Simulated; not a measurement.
# Where the muon stops in PbF2

Wanted: stable muon positions in PbF2, their energies and their couplings to electrons and nuclei. The muon is a hydrogen atom in the runs.

Program: an electronic-structure code. Level of theory: DFT, PBE, plane-wave PAW, PAW set soft_2, spin-polarised where the cell is neutral, scalar-relativistic. Results are calculated unless marked as measured.

The database entry behind the starting cell differs from later determinations by our own check (0.1 to 0.3 % short, probably kX units), so it need not match the best structure at ambient conditions.

**1. Set-up**

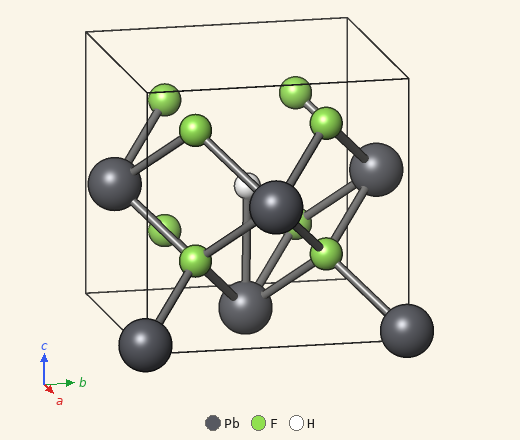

Start, viewed slightly off an axis; lead dark grey, fluorine green, hydrogen white. Some periodic images of atoms are drawn too.

The cell holds 13 atoms: 4 Pb, 8 F and 1 H. Cell: a = 5.927 Å, b = 5.927 Å, c = 5.927 Å, α = 90.0°, β = 90.0°, γ = 90.0°. It derives from PbF2 (Fluorocronite). Nearest the centre at fractional (0.008, 0.005, 0.467): H13 at 0.00 Å, F9 at 2.41 Å, F7 at 2.45 Å, F8 at 2.47 Å, F10 at 2.51 Å, F6 at 2.64 Å, F12 at 2.67 Å, F11 at 2.70 Å. The cell carries charge +1.

**2. Start at (0.008, 0.005, 0.467), cell charge +1**

The muon is put into a void, 2.41 Å from the nearest atom. The cell has one electron fewer, as for a bare positive muon.

Input file input.yaml:

```yaml
crystal:
  lattice:
    - [5.92732, 0.0, 0.0]
    - [0.0, 5.92732, 0.0]
    - [0.0, 0.0, 5.92732]
  atoms:
    - { symbol: Pb, position: [0.0, 0.0, 0.0] }
    - { symbol: Pb, position: [0.5, 0.5, 0.0] }
    - { symbol: Pb, position: [0.5, 0.0, 0.5] }
    - { symbol: Pb, position: [0.0, 0.5, 0.5] }
    - { symbol: F, position: [0.75, 0.75, 0.75] }
    - { symbol: F, position: [0.25, 0.25, 0.75] }
    - { symbol: F, position: [0.25, 0.75, 0.25] }
    - { symbol: F, position: [0.75, 0.25, 0.25] }
    - { symbol: F, position: [0.25, 0.25, 0.25] }
    - { symbol: F, position: [0.75, 0.75, 0.25] }
    - { symbol: F, position: [0.75, 0.25, 0.75] }
    - { symbol: F, position: [0.25, 0.75, 0.75] }
    - { symbol: H, position: [0.00844, 0.00506, 0.46722] }
total_charge: 1
kpoints:
  mp_grid: { grid: [2, 2, 2] }
scf:
  lower_state_search: "off"
  occupations: { method: fermi_dirac, width: 0.02 }
hamiltonian:
  xc: pbe
output:
  efg: { contact_densities: true }
  forces: true
# [... lines on directions and stored grids left out ...]
relax:
  f_tol: 0.03
  max_steps: 35
```

On the command line:

```sh
dft run input.yaml --threads 2 --pin off --max-ram 5120MiB --backend cpu --events-out ev --progress --plain --runs-dir out
```

Numbers of over 12 decimals in the logs are rounded to 6 here.

What it wrote:

```text
Pb: output.efg is read without spin–orbit coupling, which moves field gradients at and beside such atoms by some per cent and up to a factor of two; PAW files take it under magnetization.noncollinear and magnetization.spin_orbit
Engine: dft, aarch64-unknown-linux-gnu
Pseudopotentials: kind: paw
Pseudopotential: Pb, paw, valence charge 14, recommended cutoff 420 eV (normal), Pb.paw
Pseudopotential: F, paw, valence charge 7, recommended cutoff 420 eV (normal), F.paw
Pseudopotential: H, paw, valence charge 1, recommended cutoff 420 eV (normal), H.paw
Functional definition: PBE
  parameter kappa = 0.804
  parameter beta = 0.066725
  exchange = pbe_x(kappa = kappa, mu = beta*pi^2/3)
  correlation = pbe_c(beta = beta)
Crystal: 13 atoms, lattice volume = 208.245 Å³
Basis set: ecut = 420 eV, 4067 PW (Γ), exchange–correlation on 80×80×80 points (8 copies of the dense FFT grid, shifted against one another)
Bands: 69, of which v1, the nominal top of the filled ones, is band 56 counted from 1 (55 counted from 0)
Symmetry: 1 space group operations
Space group: P1 (ITA 1), of the structure as read, at distance tolerance 5.9e-5 Å
k-points: 8
Non-local potential: Pb, projectors of the file, l = 0: 2, l = 1: 2, l = 2: 2, l = 3: 2
Non-local potential: F, projectors of the file, l = 0: 2, l = 1: 2, l = 2: 1
Non-local potential: H, projectors of the file, l = 0: 2, l = 1: 1
PAW form: soft (Blöchl's): semilocal exchange-correlation on the pseudo side does not see the compensation charge
PAW one-centre angular grid: Pb, 590 points (default); XC on 64 Gauss nodes
PAW one-centre angular grid: F, 110 points (default); XC on 64 Gauss nodes
PAW one-centre angular grid: H, 110 points (default); XC on 64 Gauss nodes
Initial density: superposition of atomic densities (neutral atoms scaled as one to the charged cell's electrons: chi_scale 0, normalization atom), corrected by the library's trained network
Initial wavefunctions: pseudopotential atomic-orbital guess
Functional: x = pbe(κ = 0.804, μ = 0.219515), c = pbe(β = 0.066725)
SCF iter   1: F=—  HF=-54119.028496 eV  |F-HF|=—  |Δ(HF+E_count)|=         —  Δρ=4.70e-2  dr2=6.97e0  ethr=1.77e-3  ⟨swp⟩=6.2  Hψ=2085  notcnv=0
preconditioner: auto → Resta (q_TF=auto, 2.460 Å⁻¹)  ε∞=3.8  [insulator: Δε(μ)=1.945 eV  Ē_g=16.187 eV  σ=0.020 eV  W_gap=1.00  n_scr=56 (ndim 8)  ℏωp=27.2 eV  f_vac=0.098  D(μ)=0.00/eV (n_scr^D=0)  ε∞_Penn≈3.8]
SCF iter   2: F=—  HF=-54117.083306 eV  |F-HF|=—  |Δ(HF+E_count)|=    1.95e0  Δρ=1.87e-2  dr2=9.50e-1  ethr=1.77e-3  ⟨swp⟩=3.0  Hψ=971  notcnv=0  defer=63
preconditioner: auto → LDOS  [insulator: Δε(μ)=0.124 eV  Ē_g=15.763 eV  σ=0.020 eV  W_gap=0.91  n_scr=56 (ndim 8)  ℏωp=27.2 eV  f_vac=0.099  D(μ)=3.22/eV (n_scr^D=18)  ε∞_Penn≈4.0  β→1.0]
[...]
relax step  14: F+E_penalty+E_count = -54121.19430017 eV  Δ(F+E_penalty+E_count) = -2.253e-8 eV  max|allowed force component| = 1.329e-2 eV/Å  Δτ_max = 0.0000 Å  (3 SCF iters, accepted)
NSCF: frozen V_eff on 8 k-points
[...]
SCF converged after 3 iterations
Free energy (F): -54121.194300 eV
Harris-Foulkes:  -54121.194300 eV  (|F-HF|=2.50e-8)
Internal energy: -54121.194300 eV  (E = F + TS)
E sigma→0 (E₀):  -54121.194300 eV
Fermi energy:    7.117173 eV
[...]
--- Forces (eV/Å), atoms counted from 1 ---
  atom   1  Pb    -0.00380240    -0.00023833    -0.00079927
  atom   2  Pb     0.00121540     0.00062310    -0.00051936
  atom   3  Pb     0.00108707     0.00039645     0.00354103
  atom   4  Pb    -0.00128123     0.00072120     0.00182166
  atom   5  F     -0.00009689     0.00021885     0.00028823
  atom   6  F     -0.00015003     0.00678786     0.00062147
  atom   7  F      0.00191558     0.00766047    -0.00134444
  atom   8  F     -0.00116337     0.00669224     0.00038284
  atom   9  F      0.00013991    -0.01329005     0.00075739
  atom  10  F      0.00052065    -0.00426307     0.00025840
  atom  11  F     -0.00093383     0.00043541     0.00035782
  atom  12  F     -0.00057285    -0.00452174    -0.00052377
  atom  13  H      0.00316182    -0.00123080    -0.00488539
  max |Σ_I F_I| component: 4.34e-5 eV/Å
--- PAW observables at the nuclei: V_zz in 10²¹ V/m², potentials from the cell's mean, atoms counted from 1 ---
[...]
atom  12  F  V_zz =    +1.073064   η = 0.0647   by run symmetry: allowed
            electrostatic potential = -740.971044 V   contact ρ = 3128.708193 e/Å³
  atom  13  H  V_zz =    +0.719740   η = 0.8101   by run symmetry: allowed
            electrostatic potential = -39.205456 V   contact ρ = 2.188273 e/Å³
--- Band table (eV; the first three rows and the last of 8) ---
  k-point 0: bands = [... 52 lower, 3.9275, 4.7408, 4.9118, 5.0552, 9.0328, 9.6795, 9.7899, 11.6442, ... 9 higher]
  k-point 1: bands = [... 52 lower, 3.9434, 4.2226, 4.8738, 5.0481, 10.0179, 10.2347, 10.9375, 10.9922, ... 9 higher]
  k-point 2: bands = [... 52 lower, 4.1471, 4.2269, 5.0535, 5.2012, 10.1278, 10.3092, 10.5872, 10.7457, ... 9 higher]
  k-point 7: bands = [... 52 lower, 4.7788, 4.9924, 5.0048, 5.1223, 9.8487, 9.9301, 10.0414, 10.2407, ... 9 higher]
--- Relaxed structure (14 steps of the walk, 14 accepted, 0 SCFs on fresh bases) ---
  F+E_penalty+E_count = -54121.19430017 eV   max|allowed force component| = 1.329e-2 eV/Å
  atoms:
    - { symbol: Pb, position: [-0.050804, 7.209627144666308e-5, -0.017818] }
    - { symbol: Pb, position: [0.480439, 0.500189, 0.017621] }
    - { symbol: Pb, position: [0.515937, 1.553190685345414e-5, 0.548963] }
    - { symbol: Pb, position: [-0.017137, 0.500115, 0.515169] }
    - { symbol: F, position: [0.731671, 0.724781, 0.766457] }
    - { symbol: F, position: [0.231646, 0.249496, 0.766542] }
    - { symbol: F, position: [0.230122, 0.808216, 0.267997] }
    - { symbol: F, position: [0.731668, 0.249506, 0.266453] }
    - { symbol: F, position: [0.230613, 0.194815, 0.267506] }
    - { symbol: F, position: [0.731126, 0.750231, 0.266308] }
    - { symbol: F, position: [0.731642, 0.275654, 0.766490] }
    - { symbol: F, position: [0.231905, 0.750262, 0.766979] }
    - { symbol: H, position: [0.229613, 0.00170747, 0.268553] }
```

Wall time 56 s (2 threads of Arm Neoverse V2, shared host); peak memory 0.57 GiB; 1.8 min of CPU time.

The steps of the relaxation:

```tsv
step	energy less that of the first step (eV)	largest force component (eV/Å)
1	0.0000	0.3312
2	-0.2257	0.8840
3	-0.5444	1.3467
4	-1.0293	1.3458
5	-1.7339	2.0667
6	-2.6455	2.8417
7	-3.3540	2.4816
8	-3.6639	4.6678
9	-4.0130	0.7609
10	-4.1701	0.4829
11	-4.2240	0.3302
12	-4.2608	0.1015
13	-4.2632	0.0133
14	-4.2632	0.0133
```

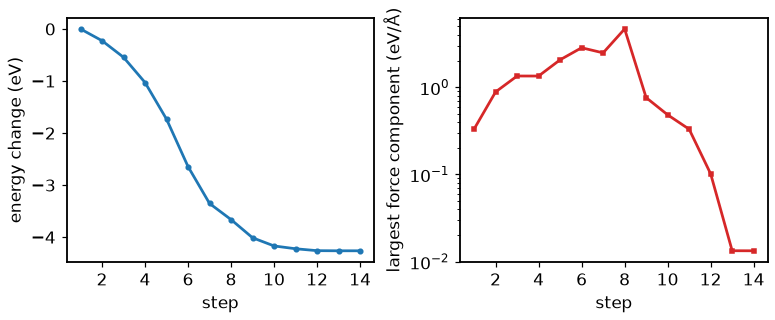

Energy and largest force along the relaxation.

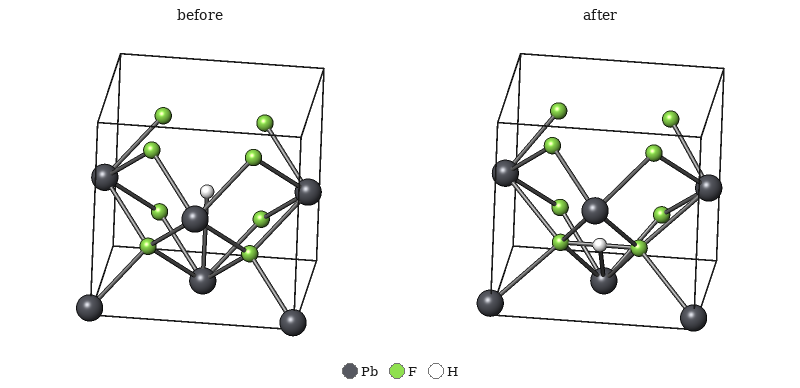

The structure before and after the relaxation, drawn at the same scale.

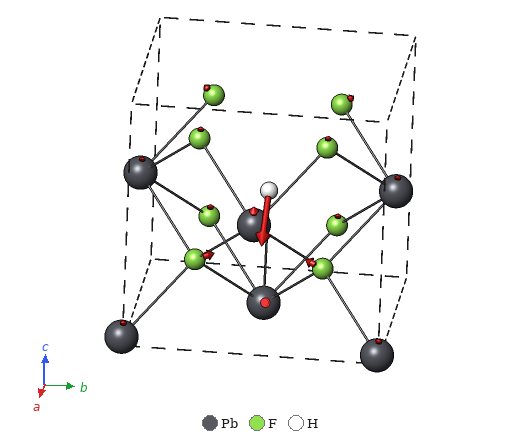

Displacements in the relaxation, scaled; the longest in the cell stands for 1.76 Å. Some periodic images of atoms are drawn too.

The atoms that moved most (Å):

```tsv
atom	dx	dy	dz	length
H13	1.311	-0.020	-1.178	1.762
F7	-0.118	0.345	0.107	0.380
F9	-0.115	-0.327	0.104	0.362
Pb1	-0.301	0.000	-0.106	0.319
Pb3	0.094	0.000	0.290	0.305
F11	-0.109	0.152	0.098	0.211
F5	-0.109	-0.149	0.098	0.209
Pb2	-0.116	0.001	0.104	0.156
```

Final coordinates:

```xyz
13
Lattice="5.9273 0.0000 0.0000 0.0000 5.9273 0.0000 0.0000 0.0000 5.9273" Properties=species:S:1:pos:R:3 pbc="T T T"
Pb   -0.3011    0.0004   -0.1056
Pb    2.8477    2.9648    0.1044
Pb    3.0581    0.0001    3.2539
Pb   -0.1016    2.9643    3.0536
F     4.3368    4.2960    4.5430
F     1.3730    1.4788    4.5435
F     1.3640    4.7906    1.5885
F     4.3368    1.4789    1.5794
F     1.3669    1.1547    1.5856
F     4.3336    4.4469    1.5785
F     4.3367    1.6339    4.5432
F     1.3746    4.4470    4.5461
H     1.3610    0.0101    1.5918
```

Nearest to the muon at the end: F 1.14 Å, F 1.15 Å, Pb 2.38 Å, Pb 2.38 Å, F 3.30 Å, F 3.30 Å. The second moment of the nuclear dipoles gives a zero-field width Δ of 1.511 μs⁻¹; so close to fluorine the signal oscillates rather than decays.

With ¹⁹F at 1.14 Å and ¹⁹F at 1.15 Å as the nearest spin-1/2 nuclei, the zero-field signal is simulated from their dipoles alone.

Zero field, powder, muon with the nuclei of the cluster table alone, static positions. Table of muon polarisation, P(t) by time:

```tsv
time (μs)	muon polarisation, P(t)
0	1.000
1	0.153
2	0.696
3	0.382
4	0.287
5	0.836
6	0.183
7	0.901
8	0.221
9	0.519
10	0.502
11	0.322
12	0.815
13	0.301
14	0.682
15	0.311
```

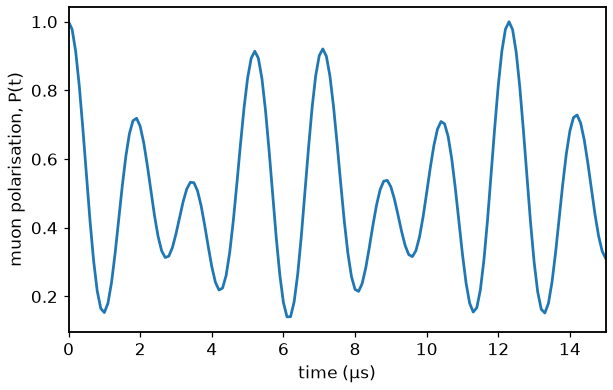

Muon polarisation, P(t), plotted against time.

The relaxation ends 328 meV an atom lower, with a largest force component of 0.013 eV/Å.

**3. Start at (0.008, 0.005, 0.467), neutral cell**

The muon is put into a void, 2.41 Å from the nearest atom. The cell keeps the electron, as for muonium.

Changes to input.yaml since step 2:

```diff
@@ -18,4 +18,5 @@
     - { symbol: F, position: [0.25, 0.75, 0.75] }
-    - { symbol: H, position: [0.00844, 0.00506, 0.46722] }
-total_charge: 1
+    - { symbol: H, position: [0.00844, 0.00506, 0.46722], spin: 0.8 }
+magnetization:
+  spin_polarized: true
 kpoints:
```

What it wrote:

```text
[...]
Crystal: 13 atoms, lattice volume = 208.245 Å³
Basis set: ecut = 420 eV, 4067 PW (Γ), exchange–correlation on 80×80×80 points (8 copies of the dense FFT grid, shifted against one another)
Bands: 70, of which v1, the nominal top of the filled ones, is band 57 counted from 1 (56 counted from 0)
Symmetry: 1 space group operations
[...]
k-points: 8
[...]
Starting moments: Σ|m| = 0.8 μB on 1 of 13 sites
[...]
SCF iter   1: F=—  HF=-54115.439316 eV  |F-HF|=—  |Δ(HF+E_count)|=         —  Δρ=3.92e-2 (↑3.72e-2 ↓3.92e-2)  dr2=1.07e1  dr2_m=2.98e-2  M=1.000 μB ∫|m|=1.009 μB  β_m=1.00  ethr=3.10e-3  ⟨swp⟩=6.1  Hψ=4148  notcnv=0  defer=2
[...]
spin=Collinear: Resta preconditioning applied to the charge; magnetization (m = ρ↑ − ρ↓) channel mixes plain (no charge-response kernel on spin).
[...]
--- Band table (eV; the first three rows and the last of 16) ---
[...]
--- Relaxed structure (5 steps of the walk, 4 accepted, 0 SCFs on fresh bases) ---
  F+E_penalty+E_count = -54112.20656046 eV   max|allowed force component| = 4.254e-3 eV/Å
  atoms:
    - { symbol: Pb, position: [0.000640188, 0.000383979, -0.00268937] }
    - { symbol: Pb, position: [0.500581, 0.500348, -0.0022384] }
    - { symbol: Pb, position: [0.500696, 0.00038157, 0.497552] }
    - { symbol: Pb, position: [0.000635983, 0.500418, 0.497553] }
    - { symbol: F, position: [0.749420, 0.749170, 0.748797] }
    - { symbol: F, position: [0.251909, 0.251659, 0.748881] }
    - { symbol: F, position: [0.252043, 0.748956, 0.246159] }
    - { symbol: F, position: [0.749220, 0.251779, 0.246174] }
    - { symbol: F, position: [0.252062, 0.251812, 0.246138] }
    - { symbol: F, position: [0.749242, 0.748993, 0.246199] }
    - { symbol: F, position: [0.749389, 0.251609, 0.748829] }
    - { symbol: F, position: [0.251879, 0.749119, 0.748850] }
    - { symbol: H, position: [0.000721178, 0.000430871, 0.497016] }
[key lines of the parts left out:]
SCF converged after 7 iterations
Magnetization: 1.0000 μB (57.0000 up, 56.0000 down)
Free energy (F): -54112.206560 eV
Fermi energy:    6.914020 eV
```

Wall time 43 s (2 threads); peak memory 0.64 GiB.

Relaxation path:

```tsv
step	energy less that of the first step (eV)	largest force component (eV/Å)
1	0.0000	0.1086
2	0.0033	0.1125
3	-0.0112	0.0761
4	-0.0168	0.0225
5	-0.0174	0.0043
```

Relaxation step 2 was tried and not accepted.

The atoms that moved most (Å):

```tsv
atom	dx	dy	dz	length
H13	-0.046	-0.027	0.177	0.184
F9	0.012	0.011	-0.023	0.028
F7	0.012	-0.006	-0.023	0.027
F8	-0.005	0.011	-0.023	0.025
F10	-0.004	-0.006	-0.023	0.024
Pb1	0.004	0.002	-0.016	0.017
F6	0.011	0.010	-0.007	0.016
Pb3	0.004	0.002	-0.015	0.015
```

Final coordinates:

```cif
data_structure
_symmetry_space_group_name_H-M 'P 1'
_symmetry_Int_Tables_number 1
_cell_length_a 5.9273
_cell_length_b 5.9273
_cell_length_c 5.9273
_cell_angle_alpha 90.000
_cell_angle_beta 90.000
_cell_angle_gamma 90.000
_cell_volume 208.25
loop_
_atom_site_label
_atom_site_type_symbol
_atom_site_fract_x
_atom_site_fract_y
_atom_site_fract_z
_atom_site_occupancy
Pb1 Pb 0.00064 0.00038 0.99731 1
Pb2 Pb 0.50058 0.50035 0.99776 1
Pb3 Pb 0.50070 0.00038 0.49755 1
Pb4 Pb 0.00064 0.50042 0.49755 1
F5 F 0.74942 0.74917 0.74880 1
F6 F 0.25191 0.25166 0.74888 1
F7 F 0.25204 0.74896 0.24616 1
F8 F 0.74922 0.25178 0.24617 1
F9 F 0.25206 0.25181 0.24614 1
F10 F 0.74924 0.74899 0.24620 1
F11 F 0.74939 0.25161 0.74883 1
F12 F 0.25188 0.74912 0.74885 1
H13 H 0.00072 0.00043 0.49702 1
```

Nearest to the muon at the end: F 2.58 Å, F 2.58 Å, F 2.58 Å, F 2.58 Å, F 2.58 Å, F 2.58 Å. The cell keeps 1.00 μB; muon coupling A_iso 4516 MHz.

**4. Start at (0.500, 0.750, 0.750), cell charge +1**

The muon is put 1.48 Å from its nearest atom, a rough guess at a bonding site. The cell has one electron fewer, as for a bare positive muon.

Changes to input.yaml since step 3:

```diff
@@ -18,5 +18,4 @@
     - { symbol: F, position: [0.25, 0.75, 0.75] }
-    - { symbol: H, position: [0.00844, 0.00506, 0.46722], spin: 0.8 }
-magnetization:
-  spin_polarized: true
+    - { symbol: H, position: [0.5, 0.75, 0.75] }
+total_charge: 1
 kpoints:
@@ -31,3 +30,2 @@
   forces: true
-# [... lines on directions and stored grids left out ...]
 relax:
```

What it wrote:

```text
[...]
Crystal: 13 atoms, lattice volume = 208.245 Å³
Basis set: ecut = 420 eV, 4067 PW (Γ), exchange–correlation on 80×80×80 points (8 copies of the dense FFT grid, shifted against one another)
Bands: 69, of which v1, the nominal top of the filled ones, is band 56 counted from 1 (55 counted from 0)
Symmetry: 8 space group operations
[...]
k-points: 6 of 8
[...]
SCF iter   1: F=—  HF=-54119.566717 eV  |F-HF|=—  |Δ(HF+E_count)|=         —  Δρ=2.89e-2  dr2=1.43e0  ethr=1.77e-3  ⟨swp⟩=6.2  Hψ=1599  notcnv=0  defer=1
[...]
SCF iter   8: F=-54119.088990 eV  HF=-54119.088993 eV  |F-HF|=3.40e-6  |Δ(HF+E_count)|=   1.77e-5  Δρ=7.31e-5  dr2=6.91e-6  ethr=1.37e-8  ⟨swp⟩=4.5  Hψ=1291  notcnv=0
SCF 1 converged in 8 iterations: F = -54119.088990 eV  dr2 = 6.91e-6
[...]
electrostatic potential = -739.507728 V   contact ρ = 3128.218599 e/Å³
  atom  13  H  V_zz =    +0.714772   η = 0.8138   by run symmetry: allowed
            electrostatic potential = -39.195956 V   contact ρ = 2.186488 e/Å³
--- Relaxed structure (7 steps of the walk, 7 accepted, 0 SCFs on fresh bases) ---
  F+E_penalty+E_count = -54121.19428087 eV   max|allowed force component| = 2.342e-2 eV/Å
  atoms:
    - { symbol: Pb, position: [0, -0.00166099, -0.00166099] }
    - { symbol: Pb, position: [0.5, 0.466550, 0.033450] }
    - { symbol: Pb, position: [0.5, 0.033450, 0.466550] }
    - { symbol: Pb, position: [0, 0.501661, 0.501661] }
    - { symbol: F, position: [0.693377, 0.750000, 0.750000] }
    - { symbol: F, position: [0.249972, 0.25, 0.750000] }
    - { symbol: F, position: [0.249972, 0.750000, 0.25] }
    - { symbol: F, position: [0.775167, 0.25, 0.25] }
    - { symbol: F, position: [0.224833, 0.25, 0.25] }
    - { symbol: F, position: [0.750028, 0.750000, 0.25] }
    - { symbol: F, position: [0.750028, 0.25, 0.750000] }
    - { symbol: F, position: [0.306623, 0.750000, 0.750000] }
    - { symbol: H, position: [0.5, 0.750000, 0.750000] }
[key lines of the parts left out:]
SCF converged after 4 iterations
Free energy (F): -54121.194281 eV
Fermi energy:    7.113529 eV
```

Run time: 16 s. Hardware: 2 threads; peak memory 0.56 GiB.

(Continued in part 2 of 2.)

[Logs are printed without paths, hosts, clocks, repeated set-up lines and the standing remarks that a program may print on its own settings, such as how far it seeks lower states.]

[Hosts, paths, dates, database ids (printed as entryN), source tags and the programs' standing remarks are cut or masked in the printed files.]
